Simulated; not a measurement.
# Vibrational spectrum of crystalline LiCl

LiCl, cubic, space group Fm3̄m (No. 225), a = 4.972 Å. The phonons were computed with LDA from force constants that density-functional perturbation theory gave on 4 × 4 × 4 wavevectors (a plane-wave cutoff of 1007 eV and 8 × 8 × 8 k-points). Acoustic and optical branches have colours of their own. The density of states is smoothed a little.

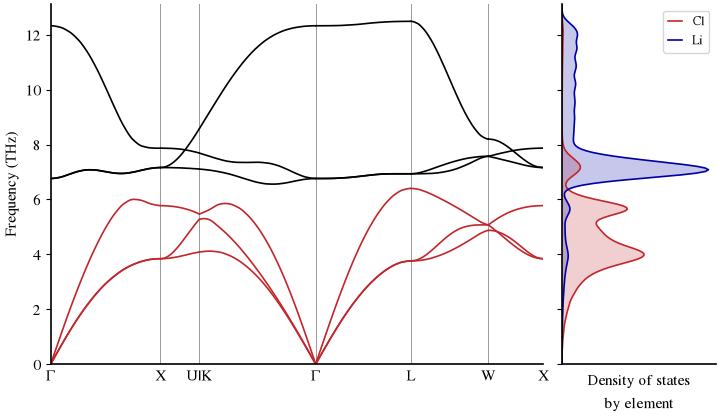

The top of the dispersion is 12.49 THz, reached at L. In the lowest 30 % of the frequency range Cl has 90 % of the density of states, in the highest quarter Li has 96 %. The slopes of the acoustic branches next to Γ give speeds of sound towards X of 3.5 km/s for the two transverse waves and 5.8 km/s for the longitudinal one. Along Γ–X, for example, the two lowest branches coincide: they are the transverse acoustic pair, which reaches 3.84 THz at X. The zero-point energy comes to 39.0 meV per atom. The LO–TO splitting is included. It puts the highest mode at Γ, approached from X, at 12.33 THz; without it all modes there would lie at 6.76 THz or below.

Measured cost: 1.7 min on 2 threads of Intel Xeon Platinum 8375C at 2.90GHz (Ice Lake), shared host (DFPT phonons, LDA, LiCl, 2 atoms, k-mesh 8×8×8, cutoff 1006.8 eV, q-mesh 4×4×4).
